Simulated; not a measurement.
**Run report: Si, single-point calculation**

System: Si (4 atoms in the cell).
Method: DFT, PBE, plane waves, PAW, no spin polarisation.

The structure derives from a Materials Project entry. Figures and captions count atoms from 1; the log counts them from 0 in places.

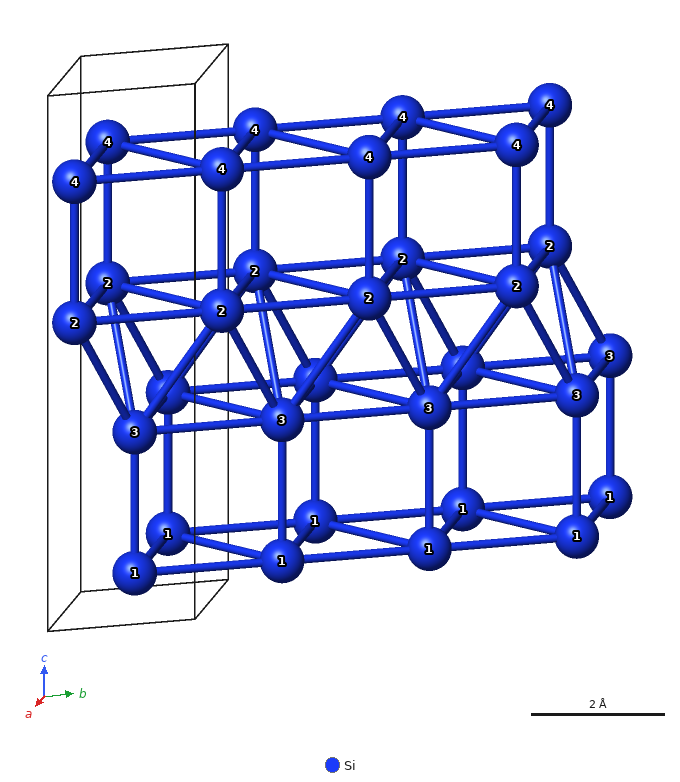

Fig. 1: The structure (ball-and-stick view of the cell of the calculation, repeated 2 × 4 × 1, seen slightly off an axis; atoms are numbered from 1 in the order of the input).

## Input
```yaml
crystal:
  lattice:
    - [2.3377254514, 0.0, 0.0]
    - [-1.1688627257, 2.024529628, 0.0]
    - [0.0, 0.0, 8.3961478968]
  atoms:
    - { symbol: Si, position: [0.3333333333, 0.6666666667, 0.1182573691] }
    - { symbol: Si, position: [0.6666666667, 0.3333333333, 0.6182573691] }
    - { symbol: Si, position: [0.3333333333, 0.6666666667, 0.3817426309] }
    - { symbol: Si, position: [0.6666666667, 0.3333333333, 0.8817426309] }
basis:
  ecutwfc: 420
kpoints:
  mp_grid: { grid: [12, 12, 8] }
hamiltonian:
  xc: pbe
scf:
  occupations: { method: fermi_dirac, width: 0.05 }
output:
  forces: true
  eigenvalues: true
  stress: true
```

Hardware: 1 thread of AMD EPYC (Zen 4), 32 GiB of memory available, shared host.

Launch command:
```bash
dft run input.yaml --threads 1 --pin off --max-ram 2560MiB --backend cpu --events-out ev --progress --plain --runs-dir out
```

## Output
```
Engine: dft, x86_64-unknown-linux-gnu
Pseudopotentials: kind: paw
Pseudopotential: Si, paw, valence charge 4, recommended cutoff 420 eV (normal), Si.paw
Functional definition: PBE
  parameter kappa = 0.804
  parameter beta = 0.06672455060314922
  exchange = pbe_x(kappa = kappa, mu = beta*pi^2/3)
  correlation = pbe_c(beta = beta)
Crystal: 4 atoms, lattice volume = 39.737 Å³
Basis set: ecut = 420 eV, 761 PW (Γ), exchange–correlation on 32×32×120 points (8 copies of the dense FFT grid, shifted against one another)
Bands: 12, of which v1, the nominal top of the filled ones, is band 8 counted from 1 (7 counted from 0)
Symmetry: 24 space group operations
Space group: P63/mmc (ITA 194), of the structure as read, at distance tolerance 3.4e-5 Å
k-points: 95 of 1152
Non-local potential: Si, projectors of the file, l = 0: 2, l = 1: 2, l = 2: 2
PAW form: soft (Blöchl's): semilocal exchange-correlation on the pseudo side does not see the compensation charge
PAW one-centre angular grid: Si, 110 points (default); XC on 64 Gauss nodes
Initial density: superposition of atomic densities (neutral atoms: chi_scale 0, normalization atom), corrected by the library's trained network
Initial wavefunctions: pseudopotential atomic-orbital guess
Functional: x = pbe(κ = 0.804, μ = 0.2195149727645171), c = pbe(β = 0.06672455060314922)
SCF iter   1: F=—  HF=-2537.601145 eV  |F-HF|=—  |Δ(HF+E_count)|=         —  Δρ=5.41e-3  dr2=1.38e-2  ethr=1.77e-3  ⟨swp⟩=6.5  Hψ=18919  notcnv=0  defer=36
automatic band count: the SCF goes on with 16 bands, as 12 were too few: the levels above may hold too much charge
preconditioner: auto → none  [metal: Δε(μ)=0.031 eV  Ē_g=13.037 eV  σ=0.050 eV  W_gap=0.16  n_scr=6 (ndim 8)  ℏωp=23.6 eV  f_vac=0.000  D(μ)=1.28/eV (n_scr^D=6)  sad-step TF]
SCF iter   2: F=—  HF=-2537.599849 eV  |F-HF|=—  |Δ(HF+E_count)|=   1.30e-3  Δρ=3.02e-3  dr2=3.61e-3  ethr=8.60e-5  ⟨swp⟩=1.3  Hψ=2345  notcnv=0  defer=92
SCF iter   3: F=—  HF=-2537.599576 eV  |F-HF|=—  |Δ(HF+E_count)|=   2.73e-4  Δρ=4.07e-4  dr2=1.93e-4  ethr=2.25e-5  ⟨swp⟩=1.5  Hψ=1600  notcnv=0  defer=92
SCF iter   4: F=—  HF=-2537.599531 eV  |F-HF|=—  |Δ(HF+E_count)|=   4.54e-5  Δρ=6.64e-5  dr2=8.41e-7  ethr=1.21e-6  ⟨swp⟩=2.2  Hψ=1747  notcnv=0  defer=92
SCF iter   5: F=—  HF=-2537.599410 eV  |F-HF|=—  |Δ(HF+E_count)|=   1.21e-4  Δρ=1.69e-5  dr2=2.89e-7  ethr=5.26e-9  ⟨swp⟩=2.2  Hψ=2052  notcnv=0  defer=92
SCF iter   6: F=-2537.599410 eV  HF=-2537.599410 eV  |F-HF|=1.10e-8  |Δ(HF+E_count)|=   7.77e-8  Δρ=3.81e-6  dr2=1.38e-8  ethr=6.25e-10  ⟨swp⟩=8.1  Hψ=7204  notcnv=0
SCF 1 converged in 6 iterations: F = -2537.599410 eV  dr2 = 1.38e-8
  greatest PAW one-centre occupation: 0.675 electrons in one spin orbital (limit 2), on the Si atom at site 3 (counted from 0), in its partial waves of l = 0
SCF converged after 6 iterations
Free energy (F): -2537.599410 eV
Harris-Foulkes:  -2537.599410 eV  (|F-HF|=1.10e-8)
Internal energy: -2537.588781 eV  (E = F + TS)
E sigma→0 (E₀):  -2537.594096 eV
Entropy (-TS):   -0.010629 eV (-2.657 meV/atom)
Fermi energy:    16.475470 eV
--- Per-component energies (eV) ---
  E_band       = 148.767037
  E_kinetic    = 206.686053
  E_local      = 50.863753  (includes V_loc(G=0)·N_el)
  E_nonlocal   = 108.998244
  E_hartree    = 2.441660
  E_xc         = -239.736683
  E_vxc        = -211.995561  (∫ρ·V_xc dr)
  E_paw        = -2052.217529  (= ΣΔE_a)
  E_vpaw       = -10.668611  (= ΣTr[D̂ρ^β])
  E_aug_tail   = 0.000024  (compensation charges beyond the density's cutoff)
  E_ewald      = -614.624303
  E_smearing   = -0.010629  (= −TS)
  E_closure    = -0.000000  (closes the sum)
  Σ components = -2537.599410   (vs F -2537.599410, Δ=0.00e0)
--- Forces (eV/Å), atoms counted from 1 ---
  atom   1  Si    -0.00000000    -0.00000000    -0.00007642
  atom   2  Si     0.00000000     0.00000000    -0.00007642
  atom   3  Si     0.00000000    -0.00000000     0.00007642
  atom   4  Si    -0.00000000     0.00000000     0.00007642
  max |Σ_I F_I| component: 3.70e-17 eV/Å
--- Stress (GPa, compression-positive) ---
       90.040784       0.000000       0.000000
        0.000000      90.040784       0.000000
        0.000000       0.000000      89.995866
  P = ⅓ Tr σ = 90.0258 GPa (900.258 kbar)
--- Band table (eV; the first three rows and the last of 95) ---
  k-point 0: bands = ["-1.7746", "-0.2942", "0.9690", "6.2297", "6.4829", "15.6933", "15.8674", "26.3294", "29.5042", "29.6991", "29.6991", "29.9071", "29.9071", "30.8613", "30.8613", "30.8613"]
  k-point 1: bands = ["-1.7440", "-0.4422", "1.1784", "5.4069", "7.3621", "14.4327", "17.1681", "25.6914", "29.7167", "29.7167", "29.9155", "29.9155", "30.1124", "30.8048", "30.8048", "30.8198"]
  k-point 2: bands = ["-1.6526", "-0.7350", "1.6553", "4.5280", "8.4103", "13.1327", "18.5874", "24.4144", "29.7668", "29.7668", "29.9342", "29.9342", "30.6825", "30.6825", "30.7210", "30.7210"]
  k-point 94: bands = ["9.6361", "9.6361", "9.8330", "9.8330", "10.3720", "10.3720", "13.2365", "13.2365", "13.7041", "13.7041", "15.8539", "15.8539", "20.9098", "20.9098", "22.0118", "22.0118"]
```

## Results in brief

| quantity | value |
| --- | --- |
| outcome | converged |
| space group (tolerance 0.01 Å) | P6₃/mmc (194) |
| electrons treated | 16 |
| free energy | −2537.5994 eV |
| Fermi energy | 16.475 eV |
| gap on the k-point mesh | none (metallic) |
| pressure | 90.03 GPa |
| largest force (length of the vector) | under 0.001 eV/Å |
| wall time | 1.9 s |
| peak memory | 0.36 GiB |

## Notes

Settings chosen away from the usual ones: scf.occupations.method set to fermi_dirac (from gaussian); scf.occupations.width set to 0.05 (from 0.1). The cell is under a pressure of 90 GPa at this level, so it is not at its equilibrium volume.
